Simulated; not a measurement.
# C₂H₆BN: single points with varied inputs

How do the results and run time of C₂H₆BN respond when the settings are drawn wide?

The runs use an electronic-structure code, Gaussian basis; the settings change from run to run.

## (1) The relaxed structure

The structure was relaxed beforehand with PBE0-D4 in a triple-zeta def2 set.

SMILES `BCN=C`, 10 atoms, charge 0, spin multiplicity 1.

Atoms are counted from 1 here; the program's logs count them from 0.

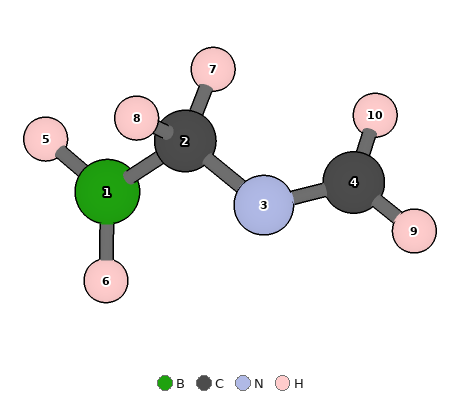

The structure; boron green, carbon dark grey, nitrogen light blue, hydrogen pink; atoms are numbered from 1 in the order of the file.

## (2) PBE0/cc-pVTZ-DK

Options: charge +1, multiplicity 2.

in.yaml reads:

```yaml
crystal:
  periodic: [false, false, false]
  atoms:
    - {symbol: B, position_ang: [-1.493611, 0.697037, -0.363482]}
    - {symbol: C, position_ang: [0.047632, 0.570852, -0.216390]}
    - {symbol: N, position_ang: [0.513667, -0.213456, 0.894224]}
    - {symbol: C, position_ang: [1.225195, -1.222039, 0.653596]}
    - {symbol: H, position_ang: [-1.920991, 1.252112, -1.334176]}
    - {symbol: H, position_ang: [-2.242939, 0.297156, 0.475511]}
    - {symbol: H, position_ang: [0.521381, 0.303779, -1.178384]}
    - {symbol: H, position_ang: [0.336535, 1.626013, -0.045903]}
    - {symbol: H, position_ang: [1.571358, -1.841839, 1.479686]}
    - {symbol: H, position_ang: [1.524772, -1.520715, -0.361683]}
basis:
  gaussian: {orbitals: cc-pVTZ-DK}
total_charge: 1
magnetization: {spin_polarized: true, initial_magnetization: 1}
hamiltonian: {xc: {name: PBE0}}
output: {forces: true}
```

The run is started by

```console
> dft run in.yaml --threads 2 --pin off --events-out ev --progress --plain --max-ram 4352MiB
```

The program printed, cut to the lines that bear on the results:

```text
Functional definition: PBE0
  name "PBE0"
  cite "Adamo & Barone, J. Chem. Phys. 110, 6158 (1999) doi:10.1063/1.478522"
  cite "Perdew, Burke & Ernzerhof, Phys. Rev. Lett. 77, 3865 (1996) doi:10.1103/PhysRevLett.77.3865"
  parent pbe
[...]
1099 factors; their error is unknown
[...]
mean field -4324.65214876 eV, -158.9280351124 hartree, gradient 2.4e-5 eV, S^2 0.763303; 2 other end points of the search recorded, 0 dependent functions left out
[...]
reference -4324.65217920 eV, -158.9280362310 hartree; 15, 14 occupied and 189, 190 virtual orbitals, 1099 factors
Total energy: -4324.65217920 eV, -158.9280362310 hartree
Relativity: scalar
Atom 0 at    -1.493611     0.697037    -0.363482 Å, force    -0.858452     0.101651    -0.267722 eV/Å
Atom 1 at     0.047632     0.570852    -0.216390 Å, force    -1.577452     2.359391     0.986139 eV/Å
Atom 2 at     0.513667    -0.213456     0.894224 Å, force     2.008836    -1.818422    -4.002397 eV/Å
Atom 3 at     1.225195    -1.222039     0.653596 Å, force    -0.131590    -0.161299     2.539574 eV/Å
Atom 4 at    -1.920991     1.252112    -1.334176 Å, force     0.198821    -0.116566     0.119912 eV/Å
Atom 5 at    -2.242939     0.297156     0.475511 Å, force     0.151699     0.042011    -0.038922 eV/Å
Atom 6 at     0.521381     0.303779    -1.178384 Å, force     0.244537    -0.422264     0.480623 eV/Å
Atom 7 at     0.336535     1.626013    -0.045903 Å, force     0.072312    -0.108568    -0.031973 eV/Å
Atom 8 at     1.571358    -1.841839     1.479686 Å, force     0.006389    -0.187533     0.075730 eV/Å
Atom 9 at     1.524772    -1.520715    -0.361683 Å, force    -0.115099     0.311599     0.139038 eV/Å
Dipole moment:     0.521870    -0.340756    -0.040022 e Å
```

It took 10 s on 2 threads of Arm Neoverse V1, shared host; peak memory 0.48 GiB.

Largest force 4.833 eV/Å, ⟨S²⟩ 0.763.

## (3) CAM-B3LYP/6-31G

in.yaml: that of step 2 with these lines changed.

```diff
@@ -14,6 +14,4 @@
 basis:
-  gaussian: {orbitals: cc-pVTZ-DK}
-total_charge: 1
-magnetization: {spin_polarized: true, initial_magnetization: 1}
-hamiltonian: {xc: {name: PBE0}}
+  gaussian: {orbitals: 6-31G}
+hamiltonian: {xc: {name: CAM-B3LYP}}
 output: {forces: true}
```

The command is unchanged.

The program printed, cut to the lines that bear on the results:

```text
Functional definition: CAM-B3LYP
  name "CAM-B3LYP"
  cite "Yanai, Tew & Handy, Chem. Phys. Lett. 393, 51 (2004) doi:10.1016/j.cplett.2004.06.011"
  cite "Iikura, Tsuneda, Yanai & Hirao, J. Chem. Phys. 115, 3540 (2001) doi:10.1063/1.1383587"
  cite "Becke, Phys. Rev. A 38, 3098 (1988) doi:10.1103/PhysRevA.38.3098"
  cite "Lee, Yang & Parr, Phys. Rev. B 37, 785 (1988) doi:10.1103/PhysRevB.37.785"
  cite "Vosko, Wilk & Nusair, Can. J. Phys. 58, 1200 (1980) doi:10.1139/p80-159"
[...]
  # Exact exchange under (alpha + beta erf(omega r))/r, Becke's under what is left of 1/r.
[...]
704 factors; integrals over basis functions are off by at most 2.4e-4 eV
271 factors; integrals over basis functions are off by at most 6.8e-6 eV
[...]
mean field -4332.48369577 eV, -159.2158391567 hartree, gradient 3.4e-5 eV, S^2 0.000000; 0 other end points of the search recorded, 0 dependent functions left out
[...]
Atom 0 at    -1.493611     0.697037    -0.363482 Å, force    -0.165099    -0.076519    -0.015069 eV/Å
Atom 1 at     0.047632     0.570852    -0.216390 Å, force    -0.269424     0.729153    -0.413840 eV/Å
Atom 2 at     0.513667    -0.213456     0.894224 Å, force    -0.418181     0.465130     0.420392 eV/Å
Atom 3 at     1.225195    -1.222039     0.653596 Å, force     0.730127    -1.072373     0.099141 eV/Å
Atom 4 at    -1.920991     1.252112    -1.334176 Å, force    -0.010743    -0.016686     0.052913 eV/Å
Atom 5 at    -2.242939     0.297156     0.475511 Å, force     0.028168     0.029393    -0.049692 eV/Å
Atom 6 at     0.521381     0.303779    -1.178384 Å, force     0.013365    -0.046713    -0.044829 eV/Å
Atom 7 at     0.336535     1.626013    -0.045903 Å, force     0.063965     0.011709     0.003772 eV/Å
Atom 8 at     1.571358    -1.841839     1.479686 Å, force     0.011477     0.011910    -0.122861 eV/Å
Atom 9 at     1.524772    -1.520715    -0.361683 Å, force     0.016346    -0.035005     0.070073 eV/Å
Dipole moment:     0.161931    -0.049695    -0.325350 e Å
```

Run time: 1.1 s. Hardware: 2 threads of Arm Neoverse V1, shared host.

Largest force 1.301 eV/Å, dipole 1.76 D.

## (4) r2SCAN0/aug-cc-pVTZ

This run has charge +1, multiplicity 2, atoms shaken by 0.03 Å, relativity set to none.

in.yaml reads:

```yaml
crystal:
  periodic: [false, false, false]
  atoms:
    - {symbol: B, position_ang: [-1.532969, 0.711261, -0.340969]}
    - {symbol: C, position_ang: [0.043556, 0.556146, -0.187478]}
    - {symbol: N, position_ang: [0.529353, -0.182365, 0.905535]}
    - {symbol: C, position_ang: [1.237468, -1.234153, 0.641788]}
    - {symbol: H, position_ang: [-1.894474, 1.235455, -1.298417]}
    - {symbol: H, position_ang: [-2.242214, 0.348949, 0.477607]}
    - {symbol: H, position_ang: [0.546482, 0.293871, -1.137250]}
    - {symbol: H, position_ang: [0.377226, 1.684330, -0.030815]}
    - {symbol: H, position_ang: [1.565428, -1.872871, 1.472928]}
    - {symbol: H, position_ang: [1.487101, -1.495976, -0.355077]}
basis:
  gaussian: {orbitals: aug-cc-pVTZ}
total_charge: 1
magnetization: {spin_polarized: true, initial_magnetization: 1}
hamiltonian: {xc: {name: r2SCAN0}, pseudopotentials: {relativity: none}}
output: {forces: true}
```

The command is unchanged.

The program printed, cut to the lines that bear on the results:

```text
Functional definition: r2SCAN0
  name "r2SCAN0"
  cite "Bursch, Neugebauer, Ehlert & Grimme, J. Chem. Phys. 156, 134105 (2022) doi:10.1063/5.0086040"
  cite "Furness, Kaplan, Ning, Perdew & Sun, J. Phys. Chem. Lett. 11, 8208 (2020) doi:10.1021/acs.jpclett.0c02405"
  cite "Furness, Kaplan, Ning, Perdew & Sun, J. Phys. Chem. Lett. 11, 9248 (2020) doi:10.1021/acs.jpclett.0c03077"
  parent r2scan
[...]
1218 factors; their error is unknown
[...]
mean field -4324.95754027 eV, -158.9392580433 hartree, gradient 6.0e-5 eV, S^2 0.787666; 2 other end points of the search recorded, 0 dependent functions left out
[...]
reference -4324.95755222 eV, -158.9392584824 hartree; 15, 14 occupied and 307, 308 virtual orbitals, 1218 factors
Total energy: -4324.95755222 eV, -158.9392584824 hartree
Atom 0 at    -1.532969     0.711261    -0.340969 Å, force     1.186377    -0.066681    -0.174592 eV/Å
Atom 1 at     0.043556     0.556146    -0.187478 Å, force    -1.493972     4.696112     0.729696 eV/Å
Atom 2 at     0.529353    -0.182365     0.905535 Å, force     3.015654    -3.893731    -4.221004 eV/Å
Atom 3 at     1.237468    -1.234153     0.641788 Å, force    -1.288356     1.256889     4.547275 eV/Å
Atom 4 at    -1.894474     1.235455    -1.298417 Å, force    -0.231488     0.370023    -0.742289 eV/Å
Atom 5 at    -2.242214     0.348949     0.477607 Å, force    -0.628808    -0.338310     0.845734 eV/Å
Atom 6 at     0.546482     0.293871    -1.137250 Å, force     0.017074    -0.336765     0.597693 eV/Å
Atom 7 at     0.377226     1.684330    -0.030815 Å, force    -0.668620    -1.945442    -0.323758 eV/Å
Atom 8 at     1.565428    -1.872871     1.472928 Å, force    -0.133961     0.191026    -0.400080 eV/Å
Atom 9 at     1.487101    -1.495976    -0.355077 Å, force     0.226099     0.066881    -0.858675 eV/Å
Dipole moment:     0.493847    -0.331303    -0.029671 e Å
```

Run time: 37 s. Hardware: 2 threads of Arm Neoverse V1, shared host; peak memory 1.1 GiB.

Largest force 6.486 eV/Å, ⟨S²⟩ 0.788.

## (5) wPBEh/ANO-RCC-VTZP

Set apart from the defaults: charge -1, multiplicity 2, restricted open-shell orbitals.

in.yaml reads:

```yaml
crystal:
  periodic: [false, false, false]
  atoms:
    - {symbol: B, position_ang: [-1.493611, 0.697037, -0.363482]}
    - {symbol: C, position_ang: [0.047632, 0.570852, -0.216390]}
    - {symbol: N, position_ang: [0.513667, -0.213456, 0.894224]}
    - {symbol: C, position_ang: [1.225195, -1.222039, 0.653596]}
    - {symbol: H, position_ang: [-1.920991, 1.252112, -1.334176]}
    - {symbol: H, position_ang: [-2.242939, 0.297156, 0.475511]}
    - {symbol: H, position_ang: [0.521381, 0.303779, -1.178384]}
    - {symbol: H, position_ang: [0.336535, 1.626013, -0.045903]}
    - {symbol: H, position_ang: [1.571358, -1.841839, 1.479686]}
    - {symbol: H, position_ang: [1.524772, -1.520715, -0.361683]}
basis:
  gaussian: {orbitals: ANO-RCC-VTZP}
total_charge: -1
magnetization: {spin_polarized: false, initial_magnetization: 1}
hamiltonian: {xc: {name: wPBEh}}
```

The command is unchanged.

The program printed, cut to the lines that bear on the results:

```text
Functional definition: wPBEh
  name "wPBEh"
  cite "Heyd, Scuseria & Ernzerhof, J. Chem. Phys. 118, 8207 (2003) doi:10.1063/1.1564060"
  cite "Krukau, Vydrov, Izmaylov & Scuseria, J. Chem. Phys. 125, 224106 (2006) doi:10.1063/1.2404663"
  cite "Heyd & Scuseria, J. Chem. Phys. 120, 7274 (2004) doi:10.1063/1.1668634"
  cite "Ernzerhof & Perdew, J. Chem. Phys. 109, 3313 (1998) doi:10.1063/1.476928"
  cite "Perdew, Burke & Ernzerhof, Phys. Rev. Lett. 77, 3865 (1996) doi:10.1103/PhysRevLett.77.3865"
  parent pbe
[...]
1301 factors; their error is unknown
113 factors; integrals over basis functions are off by at most 9.5e-7 eV
[...]
mean field -4334.54879860 eV, -159.2917302857 hartree, gradient 2.6e-6 eV, S^2 0.750000; 12 other end points of the search recorded, 0 dependent functions left out
reference -4334.54886637 eV, -159.2917327762 hartree; 16, 15 occupied and 188, 189 virtual orbitals, 1301 factors
Total energy: -4334.54886637 eV, -159.2917327762 hartree
Relativity: scalar
```

Run time: 43 s. Hardware: 2 threads of Arm Neoverse V1, shared host; peak memory 0.86 GiB.

## (6) revPBE/cc-pVTZ

Options: density fitting with def2-universal-jkfit, D3(BJ) dispersion.

in.yaml: that of step 5 with these lines changed.

```diff
@@ -14,5 +14,3 @@
 basis:
-  gaussian: {orbitals: ANO-RCC-VTZP}
-total_charge: -1
-magnetization: {spin_polarized: false, initial_magnetization: 1}
-hamiltonian: {xc: {name: wPBEh}}
+  gaussian: {orbitals: cc-pVTZ, fitting: {mean_field: def2-universal-jkfit}}
+hamiltonian: {xc: {name: revPBE}, dispersion: d3bj}
```

Same command.

The program printed:

```text
Functional definition: revPBE
  name "revPBE"
  cite "Zhang & Yang, Phys. Rev. Lett. 80, 890 (1998) doi:10.1103/PhysRevLett.80.890"
  cite "Perdew, Burke & Ernzerhof, Phys. Rev. Lett. 77, 3865 (1996) doi:10.1103/PhysRevLett.77.3865"
  parameter kappa = 1.245
  parameter beta = 0.06672455060314922
  exchange = pbe_x(kappa = kappa, mu = beta*pi^2/3)
  correlation = pbe_c(beta = beta)
410 factors; integrals over basis functions are off by at most 9.5e-1 eV
mean field evaluation 1: about -4328.0053 eV, gradient 6.0e1 eV
mean field evaluation 2: about -4309.4335 eV, gradient 1.0e2 eV
mean field evaluation 4: about -4336.5047 eV, gradient 9.3e0 eV
mean field evaluation 8: about -4336.6889 eV, gradient 2.2e-1 eV
mean field evaluation 16: about -4336.6890 eV, gradient 3.9e-5 eV
mean field -4336.68902045 eV, -159.3703819880 hartree, gradient 3.9e-5 eV, S^2 0.000000; 0 other end points of the search recorded, 0 dependent functions left out
reference -4336.68907230 eV, -159.3703838936 hartree; 15, 15 occupied and 189, 189 virtual orbitals, 410 factors
Total energy: -4337.11821879 eV, -159.3861547364 hartree
```

It took 1.9 s on 2 threads of Arm Neoverse V1, shared host.

[end of part 1 of 2]
